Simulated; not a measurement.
**Run report: Ge47W, geometry relaxation (part 1 of 3)**

The run: geometry relaxation of Ge47W (defect cell, 48 atoms in the cell). Method and program: DFT PBE, scalar-relativistic, plane waves, PAW, spin-polarised.

The structure derives from a Materials Project entry. Figures and captions count atoms from 1; the log counts them from 0 in places.

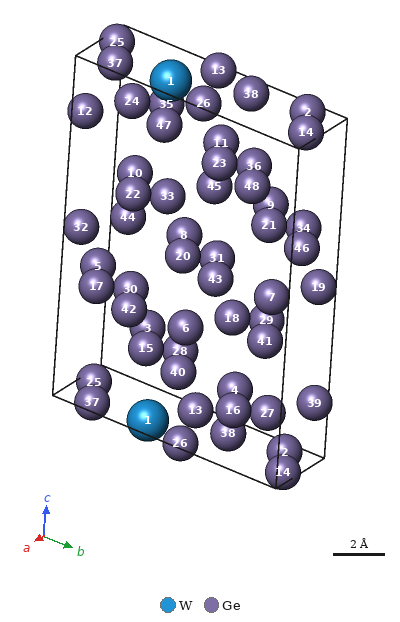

Figure 1. The starting structure (spheres-only view of the cell of the calculation, seen slightly off an axis; atoms are numbered from 1 in the order of the input). An atom can appear more than once, as a periodic image.

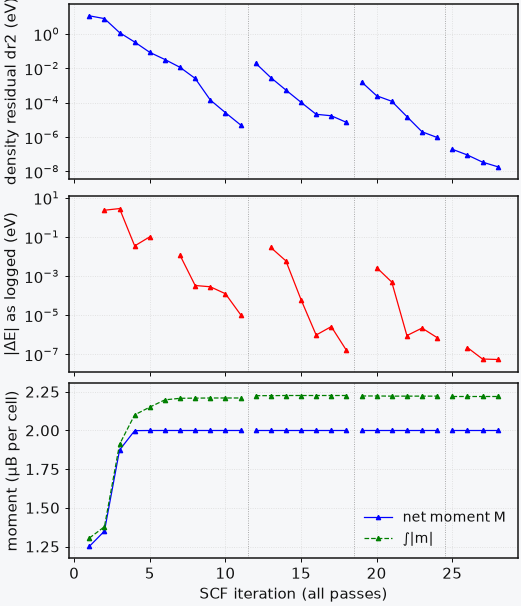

Figure 2. Convergence of the self-consistent field: density residual dr2, size of the energy change and magnetic moment against the SCF iteration. The dotted lines part the SCF passes of the relaxation: geometry steps, rejected trials and re-solves on a re-selected basis. The passes take 11, 7, 6 and 4 iterations. The net moment goes from 1.3 to 2.0 μB per cell.

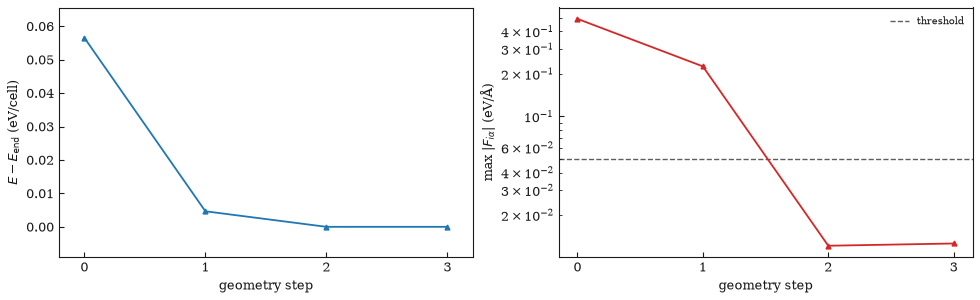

Figure 3. Progress of the relaxation, step by step (the first geometry is step 0 here and step 1 in the log).

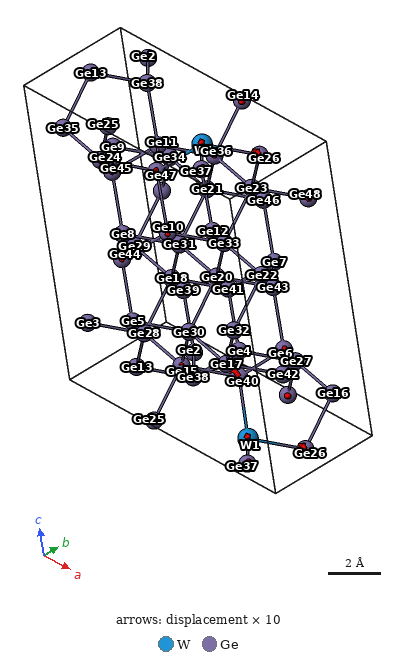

Figure 4. The starting structure with the displacements as red arrows, magnified 10 times (ball-and-stick view of the cell of the calculation, seen slightly off an axis). The atom that moves furthest is Ge40 (0.071 Å). By element the largest moves are Ge 0.071 Å, W 0.027 Å. The cell doesn't change. Among the contacts that change: Ge13–Ge26 2.417 → 2.463 Å, W1–Ge37 2.426 → 2.469 Å, Ge15–Ge40 2.507 → 2.465 Å, Ge10–Ge47 2.431 → 2.461 Å. Among the angles that change: Ge4–Ge40–Ge15 107.9° → 109.9°. After 3 geometry steps the energy has fallen by 56.6 meV per cell of the calculation. Largest force component: 0.49 eV/Å at the start, 0.013 eV/Å at the end. (Atoms are counted from 1 in the order of the input.)

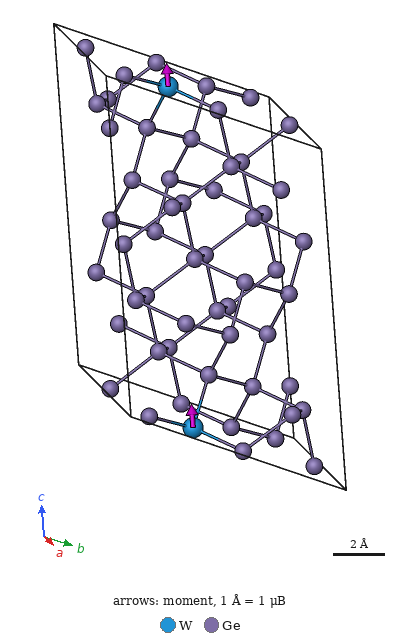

Figure 5. Magnetic moments of the sites as pink arrows (ball-and-stick view of the cell of the calculation, seen slightly off an axis); small moments hardly show. The run is collinear, so the axis drawn is arbitrary. Site moments: W1 (0.97 μB). They are counted near the atoms and needn't add up to the moment of the cell. Atoms are counted from 1 in the order of the input.

The input and output of the run follow.

## Input file
```yaml
crystal:
  lattice:
    - [-5.996379, 3.462011, 6.599378]
    - [5.996379, -3.462011, 6.599378]
    - [5.996379, 10.386033, -6.599378]
  atoms:
    - { symbol: W, position: [0.6964137244, 0.3608829216, -0.0017079067], spin: 0.5 }
    - { symbol: Ge, position: [0.198117, 0.864784, 0.0] }
    - { symbol: Ge, position: [0.03145, 0.198117, 0.166667] }
    - { symbol: Ge, position: [0.53145, 0.698117, 0.166667] }
    - { symbol: Ge, position: [0.364784, 0.031451, 0.333333] }
    - { symbol: Ge, position: [0.864784, 0.531451, 0.333333] }
    - { symbol: Ge, position: [0.698117, 0.864784, 0.5] }
    - { symbol: Ge, position: [0.198117, 0.364784, 0.5] }
    - { symbol: Ge, position: [0.03145, 0.698117, 0.666667] }
    - { symbol: Ge, position: [0.53145, 0.198117, 0.666667] }
    - { symbol: Ge, position: [0.364784, 0.531451, 0.833333] }
    - { symbol: Ge, position: [0.864784, 0.031451, 0.833333] }
    - { symbol: Ge, position: [0.114784, 0.448117, 0.0] }
    - { symbol: Ge, position: [0.614784, 0.948117, 0.0] }
    - { symbol: Ge, position: [0.448117, 0.28145, 0.166667] }
    - { symbol: Ge, position: [0.948117, 0.78145, 0.166667] }
    - { symbol: Ge, position: [0.781451, 0.114784, 0.333333] }
    - { symbol: Ge, position: [0.281451, 0.614784, 0.333333] }
    - { symbol: Ge, position: [0.114784, 0.948117, 0.5] }
    - { symbol: Ge, position: [0.614784, 0.448117, 0.5] }
    - { symbol: Ge, position: [0.448117, 0.78145, 0.666667] }
    - { symbol: Ge, position: [0.948117, 0.28145, 0.666667] }
    - { symbol: Ge, position: [0.781451, 0.614784, 0.833333] }
    - { symbol: Ge, position: [0.281451, 0.114784, 0.833333] }
    - { symbol: Ge, position: [0.385216, 0.051883, 0.0] }
    - { symbol: Ge, position: [0.8874596259, 0.5482173235, -0.0003936094], spin: 0.5 }
    - { symbol: Ge, position: [0.718549, 0.885216, 0.166667] }
    - { symbol: Ge, position: [0.218549, 0.385216, 0.166667] }
    - { symbol: Ge, position: [0.051883, 0.71855, 0.333333] }
    - { symbol: Ge, position: [0.551883, 0.21855, 0.333333] }
    - { symbol: Ge, position: [0.385216, 0.551883, 0.5] }
    - { symbol: Ge, position: [0.885216, 0.051883, 0.5] }
    - { symbol: Ge, position: [0.718549, 0.385216, 0.666667] }
    - { symbol: Ge, position: [0.218549, 0.885216, 0.666667] }
    - { symbol: Ge, position: [0.051883, 0.21855, 0.833333] }
    - { symbol: Ge, position: [0.551883, 0.71855, 0.833333] }
    - { symbol: Ge, position: [0.7991927719, 0.1338232506, -0.0020960405], spin: 0.5 }
    - { symbol: Ge, position: [0.301883, 0.635216, 0.0] }
    - { symbol: Ge, position: [0.135216, 0.968549, 0.166667] }
    - { symbol: Ge, position: [0.6401135009, 0.4682355172, 0.1655701111], spin: 0.5 }
    - { symbol: Ge, position: [0.46855, 0.801883, 0.333333] }
    - { symbol: Ge, position: [0.96855, 0.301883, 0.333333] }
    - { symbol: Ge, position: [0.801883, 0.635216, 0.5] }
    - { symbol: Ge, position: [0.301883, 0.135216, 0.5] }
    - { symbol: Ge, position: [0.135216, 0.468549, 0.666667] }
    - { symbol: Ge, position: [0.635216, 0.968549, 0.666667] }
    - { symbol: Ge, position: [0.4669667026, 0.2995286558, 0.8310152534], spin: 0.5 }
    - { symbol: Ge, position: [0.96855, 0.801883, 0.833333] }
magnetization:
  spin_polarized: true
basis:
  ecutwfc: 420
  fft_grid_basis: typed
kpoints:
  mp_grid: { grid: [2, 2, 2] }
hamiltonian:
  xc: pbe
  pseudopotentials: { kind: paw }
scf:
  occupations: { method: gaussian, width: 0.05 }
output:
  forces: true
  stress: false
  eigenvalues: false
  bader: false
  write_density: false
  volumetric_format: npy
  populations: true
relax:
  adjacent_minimum: "off"
  max_steps: 30
  f_tol: 0.05
```

Launch command:
```bash
dft run input.yaml --threads 8 --pin off --max-ram 16384MiB --backend cpu --events-out ev --progress --plain --runs-dir out
```

## The program's output
```
settings of this run that can trade accuracy for cost: output.eigenvalues: false. Do not mix this run's numbers with those of runs without the same settings; the input reference describes each key
Engine: dft, x86_64-unknown-linux-gnu
Pseudopotentials: kind: paw
Pseudopotential: W, paw, valence charge 14, recommended cutoff 420 eV (normal), W.paw
Pseudopotential: Ge, paw, valence charge 14, recommended cutoff 420 eV (normal), Ge.paw
Functional definition: PBE
  parameter kappa = 0.804
  parameter beta = 0.06672455060314922
  exchange = pbe_x(kappa = kappa, mu = beta*pi^2/3)
  correlation = pbe_c(beta = beta)
Crystal: 48 atoms, lattice volume = 1096.000 Å³
Basis set: ecut = 420 eV, 21365 PW (Γ), exchange–correlation on 128×128×192 points (8 copies of the dense FFT grid, shifted against one another)
Bands: 405, of which v1, the nominal top of the filled ones, is band 336 counted from 1 (335 counted from 0)
Symmetry: 1 space group operations
Space group: P1 (ITA 1), of the structure as read, at distance tolerance 1.0e-4 Å
Magnetic group: BNS 1.1 (UNI 1), of the structure as read, at distance tolerance 1.0e-4 Å
k-points: 8
Non-local potential: W, projectors of the file, l = 0: 3, l = 1: 2, l = 2: 2, l = 3: 1
Non-local potential: Ge, projectors of the file, l = 0: 2, l = 1: 2, l = 2: 3, l = 3: 1
PAW form: soft (Blöchl's): semilocal exchange-correlation on the pseudo side does not see the compensation charge
PAW one-centre angular grid: W, 590 points (default); XC on 64 Gauss nodes
PAW one-centre angular grid: Ge, 590 points (default); XC on 64 Gauss nodes
Initial density: superposition of atomic densities (chi_scale 0.1, normalization cell)
Starting moments: Σ|m| = 2.5 μB on 5 of 48 sites
Initial wavefunctions: pseudopotential atomic-orbital guess
Functional: x = pbe(κ = 0.804, μ = 0.2195149727645171), c = pbe(β = 0.06672455060314922)
iter 1 solved again at ethr=1.61e-3 eV; its pass at ethr=3.10e-3 eV (dr2=1.08e1 eV) is discarded
SCF iter   1: F=—  HF=-212238.960696 eV  |F-HF|=—  |Δ(HF+E_count)|=         —  Δρ=1.72e-2 (↑1.71e-2 ↓1.72e-2)  dr2=1.10e1  dr2_m=7.41e-2  M=1.251 μB ∫|m|=1.305 μB  β_m=0.30  ethr=1.61e-3  ⟨swp⟩=1.6  Hψ=28911  notcnv=0
Mixer restart at iter 1: flushing history
preconditioner: auto → Kerker (q_TF=auto, 2.515 Å⁻¹)  [metal: Δε(μ)=0.008 eV  Ē_g=22.130 eV  σ=0.050 eV  W_gap=0.09  n_scr=300 (ndim 8)  ℏωp=28.9 eV  f_vac=0.007  D(μ)=13.66/eV (n_scr^D=68)]
spin=Collinear: Kerker preconditioning applied to the charge; magnetization (m = ρ↑ − ρ↓) channel mixes plain (no charge-response kernel on spin).
SCF iter   2: F=—  HF=-212241.238867 eV  |F-HF|=—  |Δ(HF+E_count)|=    2.28e0  Δρ=1.38e-2 (↑1.37e-2 ↓1.38e-2)  dr2=7.56e0  dr2_m=4.91e-2  M=1.350 μB ∫|m|=1.378 μB  β_m=0.64  ethr=1.61e-3  ⟨swp⟩=1.0  Hψ=6480  notcnv=0
SCF iter   3: F=—  HF=-212244.006959 eV  |F-HF|=—  |Δ(HF+E_count)|=    2.77e0  Δρ=3.33e-3 (↑3.33e-3 ↓3.01e-3)  dr2=1.16e0  dr2_m=2.05e-2  M=1.874 μB ∫|m|=1.911 μB  β_m=0.72  ethr=1.13e-3  ⟨swp⟩=2.8  Hψ=8479  notcnv=0
SCF iter   4: F=—  HF=-212243.972759 eV  |F-HF|=—  |Δ(HF+E_count)|=   3.42e-2  Δρ=2.07e-3 (↑1.69e-3 ↓2.07e-3)  dr2=3.28e-1  dr2_m=6.41e-3  M=1.999 μB ∫|m|=2.101 μB  β_m=0.72  ethr=1.72e-4  ⟨swp⟩=2.4  Hψ=12717  notcnv=0  defer=600
SCF iter   5: F=—  HF=-212244.073053 eV  |F-HF|=—  |Δ(HF+E_count)|=   1.00e-1  Δρ=1.11e-3 (↑7.28e-4 ↓1.11e-3)  dr2=8.23e-2  dr2_m=1.51e-3  M=2.000 μB ∫|m|=2.151 μB  β_m=0.86  ethr=4.88e-5  ⟨swp⟩=2.2  Hψ=12355  notcnv=0  defer=783
preconditioner: auto → Resta (q_TF=auto, 2.515 Å⁻¹)  ε∞=2.7  [insulator: Δε(μ)=0.235 eV  Ē_g=22.202 eV  σ=0.050 eV  W_gap=1.00  n_scr=300 (ndim 8)  ℏωp=28.9 eV  f_vac=0.050  D(μ)=0.02/eV (n_scr^D=0)  ε∞_Penn≈2.7]
spin=Collinear: Resta preconditioning applied to the charge; magnetization (m = ρ↑ − ρ↓) channel mixes plain (no charge-response kernel on spin).
SCF iter   6: F=—  HF=-212244.111502 eV  |F-HF|=—  |Δ(HF+E_count)|=         —  Δρ=6.78e-4 (↑6.78e-4 ↓2.96e-4)  dr2=3.16e-2  dr2_m=7.69e-4  M=2.000 μB ∫|m|=2.198 μB  β_m=0.86  ethr=1.22e-5  ⟨swp⟩=2.0  Hψ=10254  notcnv=0  defer=823
SCF iter   7: F=—  HF=-212244.122766 eV  |F-HF|=—  |Δ(HF+E_count)|=   1.13e-2  Δρ=1.86e-4 (↑1.86e-4 ↓1.84e-4)  dr2=1.11e-2  dr2_m=5.67e-5  M=2.000 μB ∫|m|=2.208 μB  β_m=0.79  ethr=4.70e-6  ⟨swp⟩=2.0  Hψ=12308  notcnv=0  defer=843
SCF iter   8: F=—  HF=-212244.122442 eV  |F-HF|=—  |Δ(HF+E_count)|=   3.24e-4  Δρ=1.12e-4 (↑1.06e-4 ↓1.12e-4)  dr2=2.52e-3  dr2_m=3.11e-5  M=2.000 μB ∫|m|=2.209 μB  β_m=0.74  ethr=1.65e-6  ⟨swp⟩=2.0  Hψ=7755  notcnv=0  defer=844
SCF iter   9: F=—  HF=-212244.122720 eV  |F-HF|=—  |Δ(HF+E_count)|=   2.79e-4  Δρ=4.32e-5 (↑4.01e-5 ↓4.32e-5)  dr2=1.40e-4  dr2_m=5.38e-6  M=2.000 μB ∫|m|=2.210 μB  β_m=0.81  ethr=3.75e-7  ⟨swp⟩=2.0  Hψ=7337  notcnv=0  defer=844
SCF iter  10: F=—  HF=-212244.122843 eV  |F-HF|=—  |Δ(HF+E_count)|=   1.23e-4  Δρ=1.72e-5 (↑1.72e-5 ↓1.71e-5)  dr2=2.58e-5  dr2_m=4.49e-7  M=2.000 μB ∫|m|=2.210 μB  β_m=0.74  ethr=2.09e-8  ⟨swp⟩=2.0  Hψ=11849  notcnv=0  defer=844
SCF iter  11: F=-212244.122853 eV  HF=-212244.122854 eV  |F-HF|=5.83e-7  |Δ(HF+E_count)|=   1.06e-5  Δρ=6.24e-6 (↑6.24e-6 ↓5.99e-6)  dr2=5.00e-6  dr2_m=2.12e-8  M=2.000 μB ∫|m|=2.210 μB  ethr=3.83e-9  ⟨swp⟩=1.5  Hψ=18392  notcnv=0
SCF 1 converged in 11 iterations: F = -212244.122853 eV  dr2 = 5.00e-6
  greatest PAW one-centre occupation: 1.000 electrons in one spin orbital (limit 2), on the W atom at site 0 (counted from 0), in its partial waves of l = 0
relax step   1: F+E_penalty+E_count = -212244.12285344 eV  Δ(F+E_penalty+E_count) = +0.000e0 eV  max|allowed force component| = 4.915e-1 eV/Å  Δτ_max = 0.0000 Å  (11 SCF iters, dr2 threshold 6.25e-5 eV, accepted)
Initial density: handed on by an earlier stage of this run
Starting moments: Σ|m| = 2.5 μB on 5 of 48 sites; this step starts from the density that it was given
Initial wavefunctions: those handed on with the density
iter 1 solved again at ethr=2.78e-6 eV; its pass at ethr=3.10e-3 eV (dr2=1.87e-2 eV) is discarded
```

The run behind this (48 atoms in its input) took 2.8 min of wall time on 8 threads of Intel Xeon 6975P-C (Granite Rapids), with a peak memory of 12 GiB. The host was shared, so the time is rough. The program was a development build.
